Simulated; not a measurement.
# CO (carbon monoxide) at BLYP/aug-cc-pVTZ

Aim: the vertical ionisation energy of CO (carbon monoxide) at BLYP/aug-cc-pVTZ, from 2 runs. 

The results are computed with an electronic-structure code.

38 further runs of the same task are left out: 38 set aside as unsound or not needed.

**Experimental background.**

NIST CCCBDB quotes, for the gas: vertical ionisation energy 14.01 eV.

The runs below are set against these values where they give the same quantity.

### 1 The structure to begin with

The species is CO (2 atoms), meant as a singlet with charge 0. As SMILES, `[C-]#[O+]`. The coordinates come from a PBE0-D4/def2-TZVP relaxation.

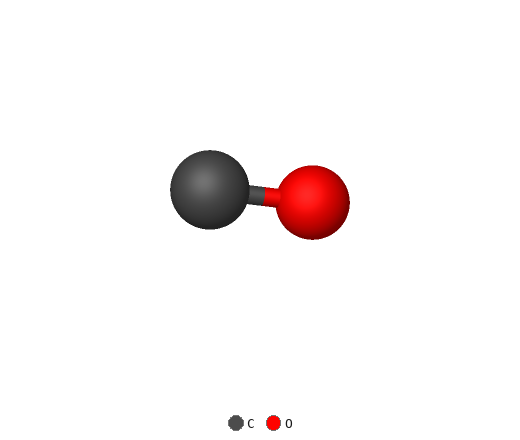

Viewed from a chosen angle; carbon dark grey, oxygen red.

### 2 A single-point energy at BLYP/aug-cc-pVTZ

job.yaml

```yaml
crystal:
  periodic: [false, false, false]
  atoms:
    - {symbol: C, position_ang: [0.479900, -0.155100, 0.247200]}
    - {symbol: O, position_ang: [-0.479900, 0.155100, -0.247200]}
basis:
  gaussian:
    orbitals: aug-cc-pVTZ
hamiltonian:
  xc: {name: BLYP}
accuracy: high
output: {orbitals: {seedname: orbitals}}
```

Launch:

```console
$ dft run job.yaml --threads 1 --pin off --max-ram 3480MiB --events-out events.jsonl --progress --plain --runs-dir runs
```

The program printed:

```text
Warning: RAYON_NUM_THREADS=1 ignored (pool sized by the plan → 1); use --threads N
Functional definition: BLYP
  name "BLYP"
  parameter beta = 0.0042
  parameter a = 0.04918
  parameter b = 0.132
  parameter c = 0.2533
  parameter d = 0.349
  exchange = b88_x(beta = beta)
  correlation = lyp_c(a = a, b = b, c = c, d = d)
1246 factors; integrals over basis functions are off by at most 3.0e-9 eV
mean field evaluation 1: about -3081.6565 eV, gradient 4.1e1 eV
mean field evaluation 2: about -3071.5569 eV, gradient 8.6e1 eV
mean field evaluation 4: about -3084.2758 eV, gradient 1.8e0 eV
mean field evaluation 8: about -3084.2827 eV, gradient 7.2e-2 eV
mean field evaluation 16: about -3084.2827 eV, gradient 3.6e-7 eV
mean field -3084.28271718 eV, -113.3452992545 hartree, gradient 2.2e-8 eV, S^2 0.000000; 0 other end points of the search recorded, 0 dependent functions left out
reference -3084.28275497 eV, -113.3453006432 hartree; 7, 7 occupied and 85, 85 virtual orbitals, 1246 factors
Total energy: -3084.28275497 eV, -113.3453006432 hartree
```

Run time: 2.1 s. Hardware: 1 thread of Arm Neoverse V2, shared host; peak memory 0.15 GiB.

### 3 The doublet cation

in.yaml

```yaml
crystal:
  periodic: [false, false, false]
  atoms:
    - {symbol: C, position_ang: [0.479900, -0.155100, 0.247200]}
    - {symbol: O, position_ang: [-0.479900, 0.155100, -0.247200]}
basis:
  gaussian: {orbitals: aug-cc-pVTZ}
total_charge: 1
magnetization: {spin_polarized: true, initial_magnetization: 1}
hamiltonian: {xc: {name: BLYP}}
accuracy: high
output: {orbitals: {seedname: orbitals}}
```

Launch:

```console
$ dft run in.yaml --threads 1 --pin off --max-ram 3480MiB --events-out events.jsonl --progress --plain --runs-dir runs
```

The program printed:

```text
Warning: RAYON_NUM_THREADS=1 ignored (pool sized by the plan → 1); use --threads N
Functional definition: BLYP
  name "BLYP"
  parameter beta = 0.0042
  parameter a = 0.04918
  parameter b = 0.132
  parameter c = 0.2533
  parameter d = 0.349
  exchange = b88_x(beta = beta)
  correlation = lyp_c(a = a, b = b, c = c, d = d)
1246 factors; integrals over basis functions are off by at most 3.0e-9 eV
mean field evaluation 1: about -3051.1292 eV, gradient 8.0e1 eV
mean field evaluation 2: about -2912.4940 eV, gradient 1.7e2 eV
mean field evaluation 4: about -3070.1434 eV, gradient 8.5e0 eV
mean field evaluation 8: about -3070.3987 eV, gradient 4.2e-2 eV
mean field evaluation 16: about -3070.3987 eV, gradient 2.6e-6 eV
mean field -3070.39869709 eV, -112.8350709269 hartree, gradient 8.9e-8 eV, S^2 0.759746; 0 other end points of the search recorded, 0 dependent functions left out
reference -3070.39873268 eV, -112.8350722351 hartree; 7, 6 occupied and 85, 86 virtual orbitals, 1246 factors
Total energy: -3070.39873268 eV, -112.8350722351 hartree
```

Run time: 2.7 s. Hardware: 1 thread of Arm Neoverse V2, shared host; peak memory 0.17 GiB.

### 4 Outcome

At BLYP/aug-cc-pVTZ:

```
                                          quantity          value
                          singlet CO: total energy  -113.34530 Eh
                           singlet CO: HOMO energy       -9.00 eV
                           singlet CO: LUMO energy       -1.90 eV
                         singlet CO: HOMO–LUMO gap        7.10 eV
                      doublet cation: total energy  -112.83507 Eh
doublet cation: HOMO energy (highest over α and β)      -21.68 eV
 doublet cation: LUMO energy (lowest over α and β)      -18.58 eV
                              doublet cation: ⟨S²⟩          0.760
vertical ionisation energy (to the doublet cation)      13.884 eV
```

The vertical ionisation energy comes to 13.88 eV (1340 kJ/mol). The negative HOMO energy of the first species, 9.00 eV, lies 4.89 eV below that difference. The measured vertical value is 14.01 eV (NIST CCCBDB): this level is 0.13 eV (0.9 %) too low.
